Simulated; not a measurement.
# Relaxation around Pb on the Ac site in AcCl₃

Pb on the Ac site in AcCl₃, a crystal with space group P6₃/m: charge state −1, in a supercell of 48 atoms. The atoms were relaxed with r²SCAN.

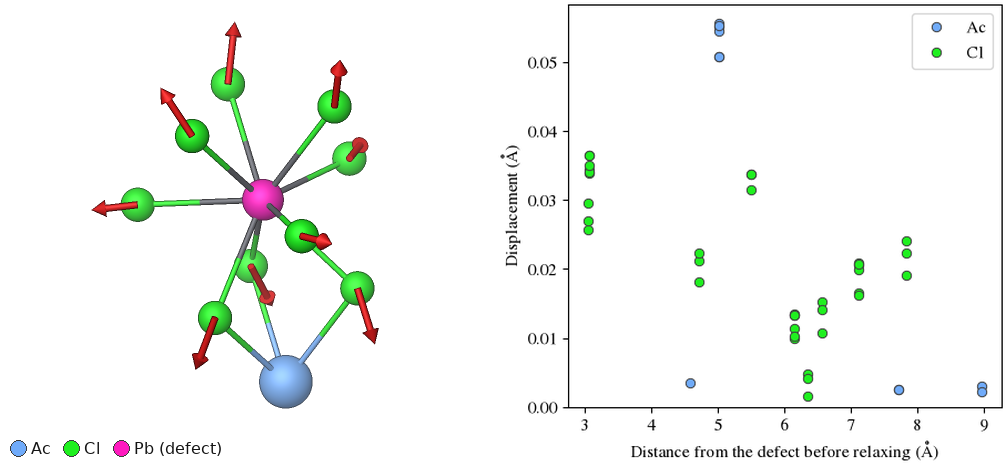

Left: the surroundings of the defect before relaxing, with arrows 41 times as long as the displacements. Right: how far each other atom moves.

The nearest neighbours of the Pb atom are nine Cl. Their distance from it grows from 3.05 to 3.08 Å on average. The largest displacement of another atom is 0.06 Å; beyond 4.6 Å, half the shortest distance between a defect and its periodic image, no atom moves by more than 0.06 Å.

Cost of the run (relaxation of atoms, r2SCAN, Ac11PbCl36, 48 atoms, charge -1, k-mesh 1×1×1, cutoff 500 eV): 4.3 min of wall time on 4 threads of Arm Neoverse V1, shared host.
